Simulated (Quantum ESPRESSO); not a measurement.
# Collinear magnetic orders of Ba2FeReO6 with Quantum ESPRESSO, part 2 of 2

Aim: find out which collinear order of Ba2FeReO6 costs least.

Quantum ESPRESSO 7.5; LDA; plane waves with GBRV 1.5 LDA potentials, no spin-orbit coupling.

So far, absolute magnetization (μB): step 2 (start 1: ferro ++) 4.85.

### 3. Run 2 (ferri +−)

Input file pw.in:

```
&CONTROL
  calculation = 'scf'
  prefix = 'pwscf'
  outdir = './tmp'
  pseudo_dir = './pseudo'
  disk_io = 'nowf'
/
&SYSTEM
  ibrav = 0
  nat = 10
  ntyp = 4
  ecutwfc = 40
  ecutrho = 280
  nbnd = 58
  occupations = 'smearing'
  smearing = 'fd'
  degauss = 0.00367493
  nspin = 2
  starting_magnetization(1) = 0
  starting_magnetization(2) = 0.25
  starting_magnetization(3) = -0.1333
  starting_magnetization(4) = 0
/
&ELECTRONS
  conv_thr = 2d-08
  electron_maxstep = 150
  mixing_beta = 0.3
/
ATOMIC_SPECIES
Ba    137.3270 ba_lda_v1.uspp.F.UPF
Fe     55.8450 fe_lda_v1.5.uspp.F.UPF
Re    186.2070 re_lda_v1.2.uspp.F.UPF
O      15.9990 o_lda_v1.2.uspp.F.UPF
CELL_PARAMETERS angstrom
   0.0000000000    4.0796711311    4.0796711311
   4.0796711311    0.0000000000    4.0796711311
   4.0796711311    4.0796711311    0.0000000000
ATOMIC_POSITIONS crystal
Ba      0.2500000000    0.2500000000    0.2500000000
Ba      0.7500000000    0.7500000000    0.7500000000
Fe      0.0000000000    0.0000000000    0.0000000000
Re      0.5000000000    0.5000000000    0.5000000000
O       0.7431390000    0.2568610000    0.7431390000
O       0.2568610000    0.7431390000    0.2568610000
O       0.2568610000    0.7431390000    0.7431390000
O       0.2568610000    0.2568610000    0.7431390000
O       0.7431390000    0.2568610000    0.2568610000
O       0.7431390000    0.7431390000    0.2568610000
K_POINTS automatic
4 4 4 0 0 0
```

Run with:

```bash
> OMP_NUM_THREADS=1 mpirun -n 4 pw.x -nk 4 -in pw.in > pw.out
```

The program printed:

```text
[banner, memory and clock lines left out]
Program PWSCF v.7.5 starts

     Message from routine setup:
     using ibrav=0 with symmetry is DISCOURAGED, use correct ibrav instead

     bravais-lattice index     =            0
     lattice parameter (alat)  =      10.9028  a.u.
     unit-cell volume          =     916.4358 (a.u.)^3
     number of atoms/cell      =           10
     number of atomic types    =            4
     number of electrons       =        87.00
     number of Kohn-Sham states=           58
     kinetic-energy cutoff     =      40.0000  Ry
     charge density cutoff     =     280.0000  Ry
     scf convergence threshold =      2.0E-08
     mixing beta               =       0.3000
     number of iterations used =            8  plain     mixing
     Exchange-correlation= SLA  PZ   NOGX NOGC
                           (   1   1   0   0   0   0   0)

     celldm(1)=  10.902824  celldm(2)=   0.000000  celldm(3)=   0.000000
     celldm(4)=   0.000000  celldm(5)=   0.000000  celldm(6)=   0.000000

     crystal axes: (cart. coord. in units of alat)
               a(1) = (   0.000000   0.707107   0.707107 )
               a(2) = (   0.707107   0.000000   0.707107 )
               a(3) = (   0.707107   0.707107   0.000000 )

     reciprocal axes: (cart. coord. in units 2 pi/alat)
               b(1) = ( -0.707107  0.707107  0.707107 )
               b(2) = (  0.707107 -0.707107  0.707107 )
               b(3) = (  0.707107  0.707107 -0.707107 )

     PseudoPot. # 1 for Ba read from file:
     ba_lda_v1.uspp.F.UPF
     Pseudo is Ultrasoft + core correction, Zval = 10.0

     PseudoPot. # 2 for Fe read from file:
     fe_lda_v1.5.uspp.F.UPF
     Pseudo is Ultrasoft + core correction, Zval = 16.0

     PseudoPot. # 3 for Re read from file:
     re_lda_v1.2.uspp.F.UPF
     Pseudo is Ultrasoft + core correction, Zval = 15.0

     PseudoPot. # 4 for O  read from file:
     o_lda_v1.2.uspp.F.UPF
     Pseudo is Ultrasoft + core correction, Zval =  6.0

     atomic species   valence    mass     pseudopotential
     Ba               10.00   137.32700     Ba( 1.00)
     Fe               16.00    55.84500     Fe( 1.00)
     Re               15.00   186.20700     Re( 1.00)
     O                 6.00    15.99900     O ( 1.00)

     Starting magnetic structure
     atomic species   magnetization
     Ba              0.000
     Fe              0.250
     Re             -0.133
     O               0.000

     48 Sym. Ops., with inversion, found

   Cartesian axes

     site n.     atom                  positions (alat units)
         1        Ba     tau(   1) = (   0.3535534   0.3535534   0.3535534  )
         2        Ba     tau(   2) = (   1.0606602   1.0606602   1.0606602  )
         3        Fe     tau(   3) = (   0.0000000   0.0000000   0.0000000  )
         4        Re     tau(   4) = (   0.7071068   0.7071068   0.7071068  )
         5        O      tau(   5) = (   0.7071068   1.0509573   0.7071068  )
         6        O      tau(   6) = (   0.7071068   0.3632563   0.7071068  )
         7        O      tau(   7) = (   1.0509573   0.7071068   0.7071068  )
         8        O      tau(   8) = (   0.7071068   0.7071068   0.3632563  )
         9        O      tau(   9) = (   0.3632563   0.7071068   0.7071068  )
        10        O      tau(  10) = (   0.7071068   0.7071068   1.0509573  )

     number of k points=     8  Fermi-Dirac smearing, width (Ry)=  0.0037
                       cart. coord. in units 2pi/alat
        k(    1) = (   0.0000000   0.0000000   0.0000000), wk =   0.0156250
        k(    2) = (   0.1767767   0.1767767  -0.1767767), wk =   0.1250000
        k(    3) = (  -0.3535534  -0.3535534   0.3535534), wk =   0.0625000
        k(    4) = (   0.3535534   0.0000000   0.0000000), wk =   0.0937500
        k(    5) = (  -0.1767767  -0.5303301   0.5303301), wk =   0.3750000
        k(    6) = (   0.0000000  -0.3535534   0.3535534), wk =   0.1875000
        k(    7) = (  -0.7071068   0.0000000   0.0000000), wk =   0.0468750
        k(    8) = (  -0.7071068   0.3535534   0.0000000), wk =   0.0937500

     Dense  grid:    72377 G-vectors     FFT dimensions: (  60,  60,  60)

     Smooth grid:    31139 G-vectors     FFT dimensions: (  45,  45,  45)

     Check: negative core charge=   -0.000011
     Generating pointlists ...
     new r_m :   0.2063 (alat units)  2.2491 (a.u.) for type    1
     new r_m :   0.1498 (alat units)  1.6337 (a.u.) for type    2
     new r_m :   0.1418 (alat units)  1.5464 (a.u.) for type    3
     new r_m :   0.1418 (alat units)  1.5464 (a.u.) for type    4

     Initial potential from superposition of free atoms

     starting charge      85.4745, renormalised to      87.0000

     negative rho (up, down):  1.571E-01 1.750E-01
     Starting wfcs are   76 randomized atomic wfcs

     Self-consistent Calculation

     iteration #  1     ecut=    40.00 Ry     beta= 0.30
     Davidson diagonalization with overlap
     ethr =  1.00E-02,  avg # of iterations =  2.0

     negative rho (up, down):  1.638E-01 1.765E-01

     total energy              =    -774.26209024 Ry
     estimated scf accuracy    <       6.19892398 Ry

     total magnetization       =     3.00 Bohr mag/cell
     absolute magnetization    =     3.16 Bohr mag/cell

     iteration #  2     ecut=    40.00 Ry     beta= 0.30
     Davidson diagonalization with overlap
     ethr =  7.13E-03,  avg # of iterations =  3.8

     negative rho (up, down):  1.604E-01 1.719E-01

     total energy              =    -773.73480098 Ry
     estimated scf accuracy    <      32.56894423 Ry

     total magnetization       =    -0.06 Bohr mag/cell
     absolute magnetization    =     0.50 Bohr mag/cell

     [... further iterations left out ...]

     iteration # 14     ecut=    40.00 Ry     beta= 0.30
     Davidson diagonalization with overlap
     ethr =  1.98E-09,  avg # of iterations =  2.8

     negative rho (up, down):  1.694E-01 1.547E-01

     total energy              =    -776.18169579 Ry
     estimated scf accuracy    <       0.00001304 Ry

     total magnetization       =     3.04 Bohr mag/cell
     absolute magnetization    =     4.84 Bohr mag/cell

     iteration # 15     ecut=    40.00 Ry     beta= 0.30
     Davidson diagonalization with overlap
     ethr =  1.98E-09,  avg # of iterations =  1.6

     negative rho (up, down):  1.694E-01 1.547E-01

     Magnetic moment per site  (integrated on atomic sphere of radius R)
     atom   1 (R=0.206)  charge=  6.9584  magn= -0.0089
     atom   2 (R=0.206)  charge=  6.9584  magn= -0.0089
     atom   3 (R=0.150)  charge= 13.3433  magn=  3.4682
     atom   4 (R=0.142)  charge=  9.5222  magn= -0.4766
     atom   5 (R=0.142)  charge=  5.4000  magn=  0.0361
     atom   6 (R=0.142)  charge=  5.4000  magn=  0.0361
     atom   7 (R=0.142)  charge=  5.4000  magn=  0.0361
     atom   8 (R=0.142)  charge=  5.4000  magn=  0.0361
     atom   9 (R=0.142)  charge=  5.4000  magn=  0.0361
     atom  10 (R=0.142)  charge=  5.4000  magn=  0.0361

     End of self-consistent calculation

     [... lines left out ...]
     the Fermi energy is    12.1785 ev

!    total energy              =    -776.18169636 Ry
     estimated scf accuracy    <       0.00000001 Ry
     smearing contrib. (-TS)   =      -0.00140654 Ry
     internal energy E=F+TS    =    -776.18028982 Ry

     The total energy is F=E-TS. E is the sum of the following terms:
     one-electron contribution =    -300.56188128 Ry
     hartree contribution      =     199.31708124 Ry
     xc contribution           =    -179.75685925 Ry
     ewald contribution        =    -495.17863053 Ry

     total magnetization       =     3.04 Bohr mag/cell
     absolute magnetization    =     4.85 Bohr mag/cell

     convergence has been achieved in  15 iterations
```

Elapsed: 51 s, on 4 MPI ranks of Arm Neoverse V1, shared host; peak memory 1.2 GiB; 3.4 min of CPU time.

Spin moment in the atom's sphere by atom:

```tsv
atom	spin moment in the atom's sphere (μB)
Ba1	-0.01
Ba2	-0.01
Fe3	3.47
Re4	-0.48
O5	0.04
O6	0.04
O7	0.04
O8	0.04
O9	0.04
O10	0.04
```

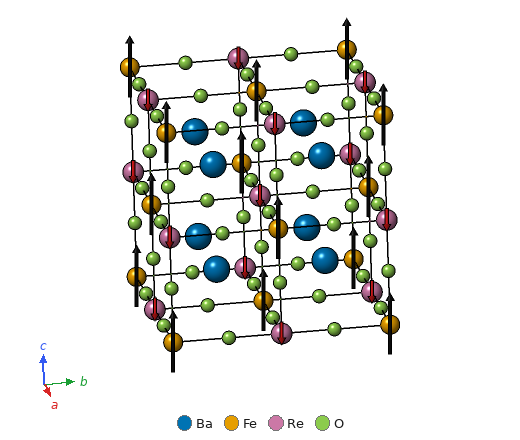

Spin moment in the atom's sphere as arrows, the longest 3.47 μB. Up and down stand for the sign. Arrows give size and sign along the axis of quantisation, drawn up and down the page. Each arrow also spans its atom, so small moments look longer than they are. The two directions have two colours. Some periodic images of atoms are drawn too.

Numbers from this step:

| Property | Result |
| --- | --- |
| smearing term TS | 0.01914 eV |
| magnetization | 3.042 μB |
| absolute magnetization | 4.849 μB |
| final state | ferrimagnetic |

### 4. Ranking

An order is kept where moments of 0.15 μB or more survive with the typed signs; meshes match where a doubled cell samples the same k points as the first cell.

Ferrimagnetic means that a moment over 0.15 μB on a transition or rare-earth metal, induced ones included, opposes the net moment. Orders:

```tsv
start	final state	typed order kept	energy over the lowest (meV a seeded atom)	largest site moment (μB)	net moment (μB a cell of the first run)	mesh matched	CPU time (s)
ferro ++	ferrimagnetic	no	0	3.468	3.042	yes	260.2
ferri +-	ferrimagnetic	yes	0	3.468	3.042	yes	203.9
```

### 5. What came out

* lowest state found: ferrimagnetic (from ferro ++ and ferri +-)
* largest site moment: 3.47 μB

In words: 1 start left the typed signs, so such an energy belongs to the state reached, not the one typed. Only these 2 starts were compared; other wavevectors, canted and longer-period orders were not. No Hubbard term acts here. In such compounds local and semilocal functionals without one often delocalise the d electrons, and can shrink or lose moments and miss the size, sign and order of the couplings. The smearing term is large for its width, so states at the Fermi level are partly filled: at this level the cell is a metal or has a gap of a few widths at most.

[Logs and program files are shortened in this print: banners, set-up blocks, solver, clock and traceback lines can be left out without a mark of their own.]

[Logs are printed without paths, hosts, clocks, repeated set-up lines and the standing remarks that a program may print on its own settings, such as how far it seeks lower states.]

[Hosts, paths, dates, database ids (printed as entryN), source tags and the programs' standing remarks are cut or masked in the printed files.]

[Where a cell is said to come from a database of computed structures, the database is the Materials Project.]
